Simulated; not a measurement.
# Anharmonic phonons and stability of AlP (F-43m)

Wanted: self-consistent phonon frequencies, thermal pressure and a stability verdict for AlP.

Program: an electronic-structure code. Level of theory: DFT LDA, scalar-relativistic, plane waves, PAW; PAW set soft_1. Results are calculated unless marked as measured.

The database entry behind the starting cell differs from later determinations by our own check (0.1 to 0.3 % short, probably kX units), so it need not match the best structure at ambient conditions.

**1. The structure**

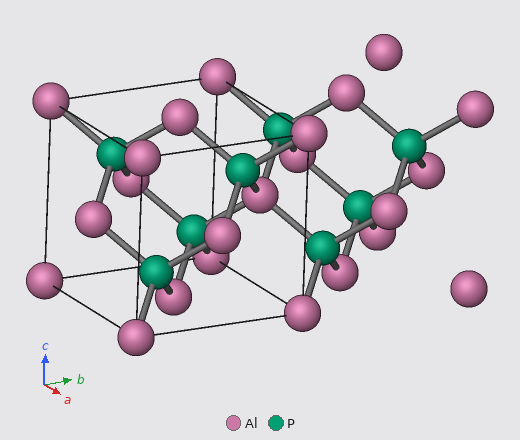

The starting structure, seen slightly off an axis (aluminium pink, phosphorus teal). 1×2×1 cells are drawn. This picture shows the conventional cell, with its axes. Bonds to atoms that aren't drawn are left out. Some periodic images of atoms are drawn too.

Structure file:

```cif
data_structure
_symmetry_space_group_name_H-M 'P 1'
_symmetry_Int_Tables_number 1
_cell_length_a 3.8544
_cell_length_b 3.8544
_cell_length_c 3.8544
_cell_angle_alpha 60.000
_cell_angle_beta 60.000
_cell_angle_gamma 60.000
_cell_volume 40.49
loop_
_atom_site_label
_atom_site_type_symbol
_atom_site_fract_x
_atom_site_fract_y
_atom_site_fract_z
_atom_site_occupancy
Al1 Al 0.00000 0.00000 0.00000 1
P2 P 0.25000 0.25000 0.25000 1
```

**2. A first coarse run**

A cheap single point shows whether the cell is a metal or an insulator and how far it is from rest; that sets the k-mesh and the occupations of what follows.

File input.yaml:

```yaml
crystal:
  lattice:
    - [0.0, 2.7255, 2.7255]
    - [2.7255, 0.0, 2.7255]
    - [2.7255, 2.7255, 0.0]
  atoms:
    - { symbol: Al, position: [0.0, 0.0, 0.0] }
    - { symbol: P, position: [0.25, 0.25, 0.25] }
kpoints:
  mp_grid: { grid: [6, 6, 6] }
hamiltonian:
  xc: lda
  pseudopotentials: { kind: paw, paw: { folder: soft_1 }, xc_functional: pbe }
scf:
  occupations: { method: gaussian, width: 0.1 }
  lower_state_search: "off"
output:
  forces: true
  stress: true
  eigenvalues: true
```

Run with:

```sh
dft run input.yaml --threads 8 --pin off --max-ram 16384MiB --backend cpu --events-out ev --progress --plain --runs-dir out
```

Numbers of over 12 decimals in the logs are rounded to 6 here.

Log:

```text
Engine: dft, aarch64-unknown-linux-gnu
Pseudopotentials: kind: paw
Pseudopotential: Al, paw, valence charge 3, recommended cutoff 420 eV (normal), soft_1/Al.paw
Pseudopotential: P, paw, valence charge 5, recommended cutoff 420 eV (normal), soft_1/P.paw
Functional definition: SPW92
  exchange = slater_x
  correlation = pw_c
Crystal: 2 atoms, lattice volume = 40.492 Å³
Basis set: ecut = 420 eV, 749 PW (Γ)
Bands: 8, of which v1, the nominal top of the filled ones, is band 4 counted from 1 (3 counted from 0)
Symmetry: 24 space group operations
Space group: F-43m (ITA 216), of the structure as read, at distance tolerance 3.4e-5 Å
k-points: 16 of 216 (time reversal used)
Non-local potential: Al, projectors of the file, l = 0: 2, l = 1: 2, l = 2: 1
Non-local potential: P, projectors of the file, l = 0: 2, l = 1: 2, l = 2: 1
PAW form: soft (Blöchl's): semilocal exchange-correlation on the pseudo side does not see the compensation charge
PAW frozen core: Al, regenerated for the run's functional, and the local potential with it (the file was generated under x = pbe(κ = 0.804, μ = 0.219515), c = pbe(β = 0.066725))
PAW frozen core: P, regenerated for the run's functional, and the local potential with it (the file was generated under x = pbe(κ = 0.804, μ = 0.219515), c = pbe(β = 0.066725))
PAW one-centre angular grid: Al, 110 points (default); XC on 64 Gauss nodes
PAW one-centre angular grid: P, 110 points (default); XC on 64 Gauss nodes
Initial density: superposition of atomic densities (chi_scale 0.1, normalization cell, long waves kept (reshape's long-wave potential 0.00 eV rms))
Initial wavefunctions: pseudopotential atomic-orbital guess
Functional: x = slater, c = lda
SCF iter   1: F=—  HF=-1240.412711 eV  |F-HF|=—  |Δ(HF+E_count)|=         —  Δρ=4.49e-2  dr2=1.07e0  ethr=3.10e-3  ⟨swp⟩=6.1  Hψ=1242  notcnv=0
preconditioner: auto → none  [insulator: Δε(μ)=2.144 eV  Ē_g=10.197 eV  σ=0.100 eV  W_gap=1.00  n_scr=8 (ndim 8)  ℏωp=16.5 eV  f_vac=0.000  D(μ)=0.00/eV (n_scr^D=0)  ε∞_Penn≈3.6]
SCF iter   2: F=—  HF=-1240.062568 eV  |F-HF|=—  |Δ(HF+E_count)|=   3.50e-1  Δρ=1.79e-2  dr2=9.19e-2  ethr=3.10e-3  ⟨swp⟩=3.2  Hψ=407  notcnv=0
SCF iter   3: F=—  HF=-1240.034070 eV  |F-HF|=—  |Δ(HF+E_count)|=   2.85e-2  Δρ=5.95e-3  dr2=1.13e-2  ethr=1.15e-3  ⟨swp⟩=2.1  Hψ=189  notcnv=0
SCF iter   4: F=—  HF=-1240.030618 eV  |F-HF|=—  |Δ(HF+E_count)|=   3.45e-3  Δρ=5.15e-4  dr2=1.09e-4  ethr=1.41e-4  ⟨swp⟩=2.0  Hψ=172  notcnv=0
SCF iter   5: F=—  HF=-1240.030595 eV  |F-HF|=—  |Δ(HF+E_count)|=   2.37e-5  Δρ=4.45e-5  dr2=8.01e-7  ethr=1.36e-6  ⟨swp⟩=2.6  Hψ=196  notcnv=0
SCF iter   6: F=—  HF=-1240.030594 eV  |F-HF|=—  |Δ(HF+E_count)|=   1.02e-6  Δρ=1.45e-5  dr2=6.14e-8  ethr=1.25e-9  ⟨swp⟩=7.8  Hψ=860  notcnv=0
SCF iter   7: F=-1240.030594 eV  HF=-1240.030594 eV  |F-HF|=2.01e-10  |Δ(HF+E_count)|=   1.85e-8  Δρ=1.17e-6  dr2=4.81e-10  ethr=7.68e-10  ⟨swp⟩=3.0  Hψ=470  notcnv=0
SCF 1 converged in 7 iterations: F = -1240.030594 eV  dr2 = 4.81e-10
  greatest PAW one-centre occupation: 0.770 electrons in one spin orbital (limit 2), on the P atom at site 1 (counted from 0), in its partial waves of l = 0
SCF converged after 7 iterations
Free energy (F): -1240.030594 eV
Harris-Foulkes:  -1240.030594 eV  (|F-HF|=2.01e-10)
Internal energy: -1240.030594 eV  (E = F + TS)
E sigma→0 (E₀):  -1240.030594 eV
Fermi energy:    5.622775 eV
--- Per-component energies (eV) ---
  E_band       = 3.477742
  E_kinetic    = 92.318464
  E_local      = -79.670588  (includes V_loc(G=0)·N_el)
  E_nonlocal   = 44.538436
  E_hartree    = 24.825854
  E_xc         = -109.917678
  E_vxc        = -91.160574  (∫ρ·V_xc dr)
  E_paw        = -974.624232  (= ΣΔE_a)
  E_vpaw       = -12.199789  (= ΣTr[D̂ρ^β])
  E_aug_tail   = -0.000004  (compensation charges beyond the density's cutoff)
  E_ewald      = -237.673915
  E_core_change = 0.173068  (= ΣΔE_core)
  E_smearing   = -0.000000  (= −TS)
  E_closure    = 0.000000  (closes the sum)
  Σ components = -1240.030594   (vs F -1240.030594, Δ=0.00e0)
--- Forces (eV/Å), atoms counted from 1 ---
  atom   1  Al     0.00000000     0.00000000     0.00000000
  atom   2  P     -0.00000000    -0.00000000    -0.00000000
  max |Σ_I F_I| component: 3.70e-17 eV/Å
--- Stress (GPa, compression-positive) ---
       -0.794914       0.000000      -0.000000
       -0.000000      -0.794914       0.000000
       -0.000000       0.000000      -0.794914
  P = ⅓ Tr σ = -0.7949 GPa (-7.949 kbar)
--- Band table (eV; the first three rows and the last of 16) ---
  k-point 0: bands = ["-6.6293", "4.9066", "4.9066", "4.9066", "8.0498", "9.3844", "9.3844", "9.3844"]
  k-point 1: bands = ["-6.3232", "3.0012", "4.6612", "4.6612", "8.4043", "9.8194", "9.8194", "10.4533"]
  k-point 2: bands = ["-5.5232", "0.5136", "4.2876", "4.2876", "7.8245", "9.8653", "9.8653", "12.6863"]
  k-point 15: bands = ["-4.2108", "-0.1915", "1.9493", "2.1931", "8.1056", "9.1045", "12.4469", "12.8012"]
```

Run time: 0.28 s. Hardware: 8 threads of Arm Neoverse V1, shared host; peak memory 0.27 GiB.

Numbers from this step:

```
pressure          : -0.7949 GPa
gap on the k-mesh : 1.432 eV
volume per atom   : 20.25 Å³/atom
```

The start is under -0.79 GPa at this level and looks like an insulator or semiconductor on this mesh.

**3. Relaxation**

The vibrations must be taken about the equilibrium of this functional, not about the starting cell, so the structure is relaxed.

input.yaml, the sections that differ from step 2:

```yaml
kpoints:
  mp_grid: { grid: [8, 8, 8] }
scf:
  occupations: { method: gaussian, width: 0.02 }
  lower_state_search: "off"
relax:
  adjacent_minimum: "off"
  f_tol: 0.005
  max_steps: 80
  cell: { stress_tol: 0.05 }
# crystal, hamiltonian, output: as in step 2
```

Log:

```text
[...]
Crystal: 2 atoms, lattice volume = 40.492 Å³
Basis set: ecut = 420 eV, 749 PW (Γ)
Bands: 8, of which v1, the nominal top of the filled ones, is band 4 counted from 1 (3 counted from 0)
Symmetry: 24 space group operations
[...]
k-points: 29 of 512 (time reversal used)
[...]
SCF iter   1: F=—  HF=-1240.417988 eV  |F-HF|=—  |Δ(HF+E_count)|=         —  Δρ=4.47e-2  dr2=1.06e0  ethr=3.10e-3  ⟨swp⟩=6.4  Hψ=2305  notcnv=0
[...]
SCF iter   7: F=-1240.039133 eV  HF=-1240.039133 eV  |F-HF|=3.82e-10  |Δ(HF+E_count)|=   2.36e-8  Δρ=1.46e-6  dr2=8.19e-10  ethr=9.36e-10  ⟨swp⟩=2.9  Hψ=862  notcnv=0
SCF 1 converged in 7 iterations: F = -1240.039133 eV  dr2 = 8.19e-10
[...]
relax step   1: F+E_penalty+E_count = -1240.03913304 eV  Δ(F+E_penalty+E_count) = +0.000e0 eV  max|allowed force component| = 1.665e-16 eV/Å  Δτ_max = 0.0000 Å  P = -0.831 GPa  Ω = 40.492 Å³  (7 SCF iters, dr2 threshold 1.00e-7 eV, accepted)
Crystal: 2 atoms, lattice volume = 40.212 Å³
[...]
iter 1 solved again at ethr=1.44e-6 eV; its pass at ethr=3.10e-3 eV (dr2=1.16e-4 eV) is discarded
[...]
SCF iter   4: F=-1240.040083 eV  HF=-1240.040083 eV  |F-HF|=9.11e-9  |Δ(HF+E_count)|=   3.10e-7  Δρ=7.74e-6  dr2=1.80e-8  ethr=2.50e-9  ⟨swp⟩=6.5  Hψ=1352  notcnv=0
SCF 2 converged in 4 iterations: F = -1240.040083 eV  dr2 = 1.80e-8
relax step   2: F+E_penalty+E_count = -1240.04008281 eV  Δ(F+E_penalty+E_count) = -9.498e-4 eV  max|allowed force component| = 5.551e-17 eV/Å  Δτ_max = 0.0000 Å  P = -0.220 GPa  Ω = 40.212 Å³  energy of the carried Pulay correction = +2.813e-5 eV  (4 SCF iters, dr2 threshold 2.00e-7 eV, accepted)
Crystal: 2 atoms, lattice volume = 40.112 Å³
[...]
SCF iter   3: F=-1240.040160 eV  HF=-1240.040160 eV  |F-HF|=5.96e-8  |Δ(HF+E_count)|=   5.35e-7  Δρ=1.40e-5  dr2=9.74e-8  ethr=1.51e-9  ⟨swp⟩=6.9  Hψ=1403  notcnv=0
SCF 3 converged in 3 iterations: F = -1240.040160 eV  dr2 = 9.74e-8
relax step   3: F+E_penalty+E_count = -1240.04016041 eV  Δ(F+E_penalty+E_count) = -7.760e-5 eV  max|allowed force component| = 4.163e-17 eV/Å  Δτ_max = 0.0000 Å  P = +0.003 GPa  Ω = 40.112 Å³  energy of the carried Pulay correction = +3.821e-5 eV  (3 SCF iters, dr2 threshold 1.21e-7 eV, accepted)
[...]
SCF iter   5: F=-1240.040120 eV  HF=-1240.040120 eV  |F-HF|=2.27e-13  |Δ(HF+E_count)|=  2.96e-12  Δρ=3.61e-8  dr2=5.27e-13  ethr=1.00e-12  ⟨swp⟩=6.7  Hψ=1192  notcnv=0
SCF 4 converged in 5 iterations: F = -1240.040120 eV  dr2 = 5.27e-13
relax step   4: F+E_penalty+E_count = -1240.04011971 eV  Δ(F+E_penalty+E_count) = +4.070e-5 eV  max|allowed force component| = 4.395e-17 eV/Å  Δτ_max = 0.0000 Å  P = +0.001 GPa  Ω = 40.112 Å³  stress off target by 1.42e-3 GPa  SCF on the basis re-selected at this cell (its energy is not comparable with the rows above)  (5 SCF iters)
basis re-selected at this cell: Δ(F+E_penalty+E_count) = +4.070e-5 eV, ΔP = -0.001 GPa vs the last step (what re-selecting the basis moved, of the pressure what is left beyond the Pulay correction that the steps carried, after the strain that the cell walked since its last selection, with what the two solves' SCF thresholds leave and, on support functions, any second-order correction that the steps lacked; it is no m [...]
SCF converged after 5 iterations
Free energy (F): -1240.040120 eV
[...]
Internal energy: -1240.040120 eV  (E = F + TS)
E sigma→0 (E₀):  -1240.040120 eV
Fermi energy:    5.702129 eV
[...]
--- Stress (GPa, compression-positive) ---
        0.001417       0.000000       0.000000
        0.000000       0.001417       0.000000
        0.000000       0.000000       0.001417
  P = ⅓ Tr σ = 0.0014 GPa (0.014 kbar)
--- Band table (eV; the first three rows and the last of 29) ---
[...]
--- Relaxed structure (3 steps of the walk, 3 accepted, 1 SCFs on fresh bases) ---
  F+E_penalty+E_count = -1240.04011971 eV   max|allowed force component| = 4.395e-17 eV/Å   (the final SCF, on the basis selected at the relaxed cell)
  cell:  # Å, volume = 40.1120 Å³
    - [0, 2.716949, 2.716949]
    - [2.716949, 0, 2.716949]
    - [2.716949, 2.716949, 0]
  atoms:
    - { symbol: Al, position: [0, 0, 0] }
    - { symbol: P, position: [0.25, 0.25, 0.25] }
```

The job ended after 1.1 s (8 threads; peak memory 0.33 GiB; 6 s of CPU time).

The steps of the relaxation:

```tsv
step	energy less that of the first step (eV)	largest force component (eV/Å)	pressure (GPa)	volume (Å³)
1	0.0000	0.0000	-0.83	40.49
2	-0.0010	0.0000	-0.22	40.21
3	-0.0010	0.0000	0.00	40.11
4*	-0.0010	0.0000	0.00	40.11
```

Relaxation steps marked * repeat the geometry before them on a plane-wave basis chosen anew for their cell, so energy and pressure can jump there.

Forces are held to the 24 operations that the run works with; a distortion that breaks them can't arise in this run.

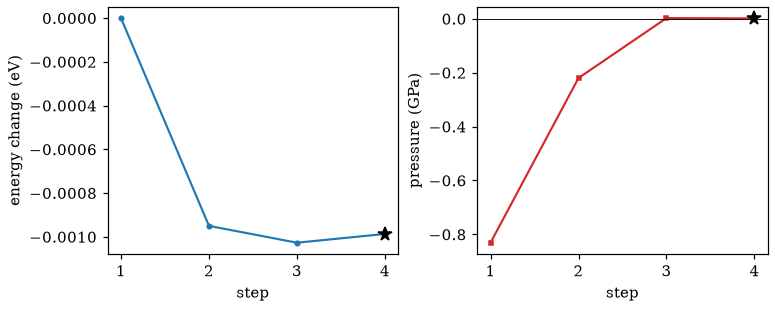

Energy and pressure along the relaxation. Stars mark steps on a basis chosen anew.

```tsv
conventional cell, symmetrised	before	after	change
a (Å)	5.451	5.434	-0.3 %
b (Å)	5.451	5.434	-0.3 %
c (Å)	5.451	5.434	-0.3 %
volume (Å³/atom)	20.25	20.06	-0.9 %
```

Final coordinates:

```
Al P
1.0
     0.00000    2.71695    2.71695
     2.71695    0.00000    2.71695
     2.71695    2.71695    0.00000
Al P
1 1
Direct
  0.00000 0.00000 0.00000
  0.25000 0.25000 0.25000
```

Numbers from this step:

| Property | Result |
| --- | --- |
| pressure | 0.001417 GPa |
| gap on the k-mesh | 1.419 eV |
| volume per atom | 20.06 Å³/atom |

The relaxation ends with a pressure of 0.00 GPa.

**4. Relaxing to small residual forces and stress**

The relaxation is repeated with tighter thresholds on force and stress, since phonons are sensitive to what is left; a change of mesh or smearing in the input moves the cell too.

input.yaml, the sections that differ from step 3:

```yaml
crystal:
  lattice:
    - [0.0, 2.7169490096, 2.7169490096]
    - [2.7169490096, 0.0, 2.7169490096]
    - [2.7169490096, 2.7169490096, 0.0]
  atoms:
    - { symbol: Al, position: [0.0, 0.0, 0.0] }
    - { symbol: P, position: [0.25, 0.25, 0.25] }
scf:
  occupations: { method: fixed }
  lower_state_search: "off"
relax:
  adjacent_minimum: "off"
  f_tol: 0.001
  max_steps: 60
  cell: { stress_tol: 0.01 }
# kpoints, hamiltonian, output: as in step 3
```

Log:

```text
[...]
Crystal: 2 atoms, lattice volume = 40.112 Å³
Basis set: ecut = 420 eV, 749 PW (Γ)
Bands: 8, of which v1, the nominal top of the filled ones, is band 4 counted from 1 (3 counted from 0)
Symmetry: 24 space group operations
[...]
k-points: 29 of 512 (time reversal used)
[...]
P = ⅓ Tr σ = 0.0014 GPa (0.014 kbar)
--- Band table (eV; the first three rows and the last of 29) ---
[...]
--- Relaxed structure (1 steps of the walk, 1 accepted, 1 SCFs on fresh bases) ---
[...]
cell:  # Å, volume = 40.1120 Å³
    - [0.0, 2.7169490096, 2.7169490096]
    - [2.7169490096, 0.0, 2.7169490096]
    - [2.7169490096, 2.7169490096, 0.0]
  atoms:
    - { symbol: Al, position: [0.0, 0.0, 0.0] }
    - { symbol: P, position: [0.25, 0.25, 0.25] }
[key lines of the parts left out:]
SCF converged after 5 iterations
Free energy (F): -1240.040120 eV
Fermi energy:    4.992809 eV
```

The job ended after 0.62 s (8 threads; peak memory 0.31 GiB; 3.3 s of CPU time).

Little changed from the start: no atom moved by 0.005 Å and no cell edge by 0.1 %.

This step gave:

| Quantity | Value |
| --- | --- |
| pressure | 0.001419 GPa |

The residual pressure is 0.0014 GPa, small enough for phonons.

[end of part 1 of 2]

[Logs are printed without paths, hosts, clocks, repeated set-up lines and the standing remarks that a program may print on its own settings, such as how far it seeks lower states.]

[Hosts, paths, dates, database ids (printed as entryN), source tags and the programs' standing remarks are cut or masked in the printed files.]

[A step with changed settings may run another functional than the one named; its input shows which.]
